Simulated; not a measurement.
C$_{2}$H$_{8}$OSi: single-point calculation

- system: C$_{2}$H$_{8}$OSi
- method: RKS PBE0-D4/def2-TZVPP

The geometry is a transition state. The reaction was set up to form Si1–H4 and to break Si1–C2 and C3–H4 (atoms counted from 1 in the order of the input); sticks are drawn by distance alone. The geometry comes from this level: PBE0-D4/def2-TZVP.

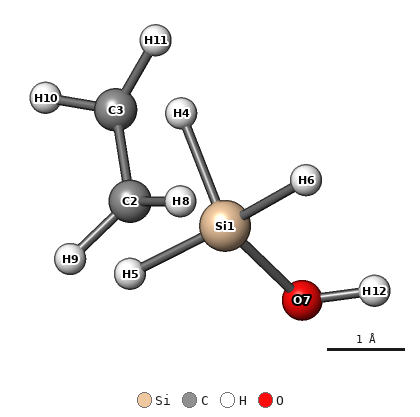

**Figure 1.** The structure as given in the input (ball-and-stick view, seen at a tilt; atoms are numbered from 1 in the order of the input). Bond lengths as drawn: C–C 1.40 Å, C–H 1.08 Å, H–O 0.96 Å, H–Si 1.48 to 1.60 Å and O–Si 1.67 Å.

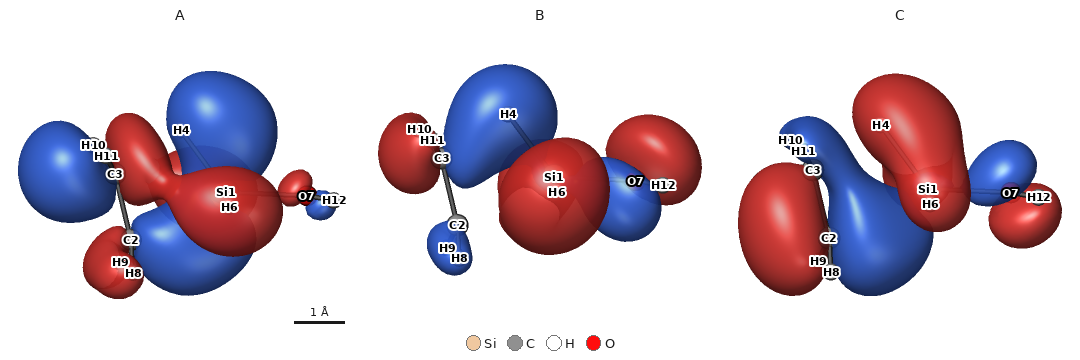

**Figure 2.** Three frontier orbitals at ±0.08 Å⁻³ᐟ² (blue and red are the two phases). B is the HOMO−1 (−8.23 eV). It lies mainly on O7 (30 %), Si1 (20 %), H6 (15 %), H4 (10 %) and C3 (10 %). C is the HOMO (−7.20 eV). Its weight (Hirshfeld) is mainly on C2 (35 %), Si1 (20 %), C3 (15 %), O7 (10 %) and H4 (10 %). A is the LUMO (−0.99 eV). By Hirshfeld shares it lies mainly on C3 (25 %), Si1 (25 %), C2 (10 %) and H6 (10 %). The HOMO–LUMO gap is 6.21 eV between the orbital energies.

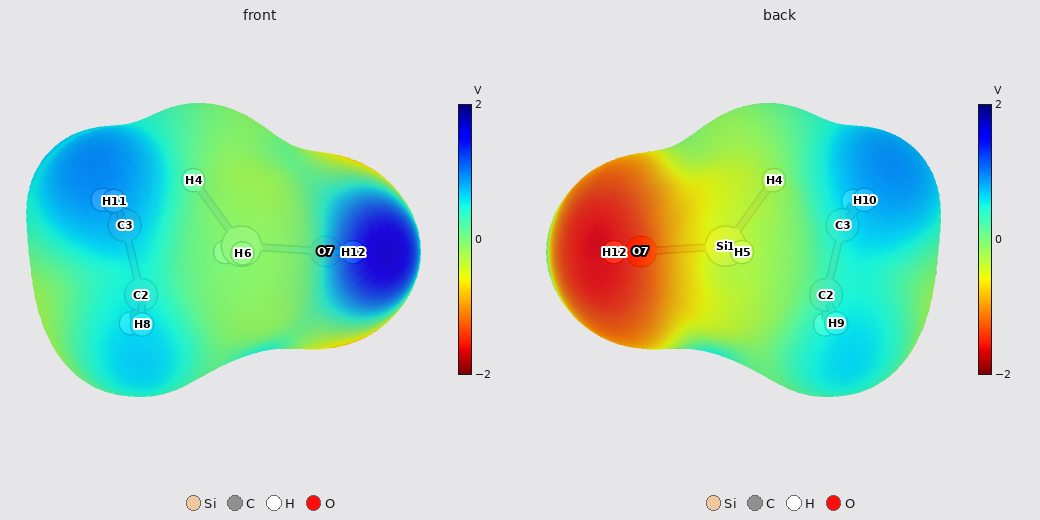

**Figure 3.** The electrostatic potential painted on the density surface at 0.001 e/bohr³, seen face on and from behind; red is negative and blue positive.

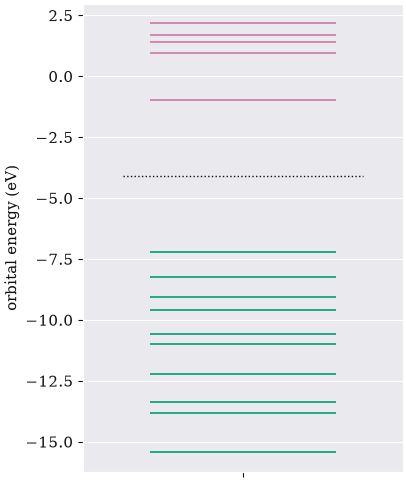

**Figure 4.** Orbital energies near the frontier; the dotted line parts filled from empty levels, and levels within 0.02 eV of each other stand side by side. Highest filled −7.20 eV, lowest empty −0.99 eV, 6.21 eV apart.

The input that produced these results follows, with the program's output.

### The input
```yaml
crystal:
  periodic: [false, false, false]
  atoms:
    - {symbol: Si, position_ang: [0.441826, 0.745937, -0.336053]}
    - {symbol: C, position_ang: [-0.004388, -1.357736, 0.037948]}
    - {symbol: C, position_ang: [-1.152534, -0.720698, 0.517249]}
    - {symbol: H, position_ang: [-1.005475, 0.866850, 0.329938]}
    - {symbol: H, position_ang: [-0.157613, 0.452449, -1.657422]}
    - {symbol: H, position_ang: [1.053145, 0.646281, 1.020398]}
    - {symbol: O, position_ang: [1.445466, 1.935483, -0.940426]}
    - {symbol: H, position_ang: [0.724967, -1.731205, 0.743577]}
    - {symbol: H, position_ang: [-0.038986, -1.855563, -0.921480]}
    - {symbol: H, position_ang: [-2.059147, -0.712844, -0.077717]}
    - {symbol: H, position_ang: [-1.295985, -0.587392, 1.583808]}
    - {symbol: H, position_ang: [2.048823, 2.318337, -0.299919]}
basis:
  gaussian: {orbitals: def2-TZVPP}
hamiltonian: {xc: pbe0, dispersion: d4}
output: {orbitals: {seedname: orbitals}}
```

Launched with:
```bash
dft run in.yaml --threads 4 --pin off --events-out ev --progress --plain --max-ram 9574MiB
```

### Log
```
Functional definition: PBE0
  name "PBE0"
  cite "Adamo & Barone, J. Chem. Phys. 110, 6158 (1999) doi:10.1063/1.478522"
  cite "Perdew, Burke & Ernzerhof, Phys. Rev. Lett. 77, 3865 (1996) doi:10.1103/PhysRevLett.77.3865"
  parent pbe
  parameter a = 0.25
  parameter kappa = 0.804
  parameter beta = 0.06672455060314922
  exchange = (1 - a)*pbe_x(kappa = kappa, mu = beta*pi^2/3) + a*exact_x
  correlation = pbe_c(beta = beta)
1274 factors; their error is unknown
mean field evaluation 1: about -12110.9139 eV, gradient 7.2e1 eV
mean field evaluation 2: about -12097.8990 eV, gradient 1.0e2 eV
mean field evaluation 4: about -12121.2512 eV, gradient 7.1e0 eV
mean field evaluation 8: about -12121.3578 eV, gradient 7.5e-2 eV
mean field evaluation 16: about -12121.3702 eV, gradient 7.1e-5 eV
mean field -12121.37020416 eV, -445.4521388431 hartree, gradient 7.1e-5 eV, S^2 0.000000; 0 other end points of the search recorded, 0 dependent functions left out
reference -12121.37023411 eV, -445.4521399438 hartree; 21, 21 occupied and 226, 226 virtual orbitals, 1274 factors
Total energy: -12121.54856922 eV, -445.4586936380 hartree
```

### Summary

- outcome: converged
- total energy: −12121.5486 eV
- mean-field energy: −12121.3702 eV
- dispersion energy: −0.1783 eV
- SCF solution under orbital rotations: stable
- HOMO: −7.20 eV
- LUMO: −0.99 eV
- hardware: 4 threads of Arm Neoverse V1, 23 GiB of memory available, shared host
- wall time: 2.6 s (CPU time 9.4 s)
- peak memory: 0.53 GiB
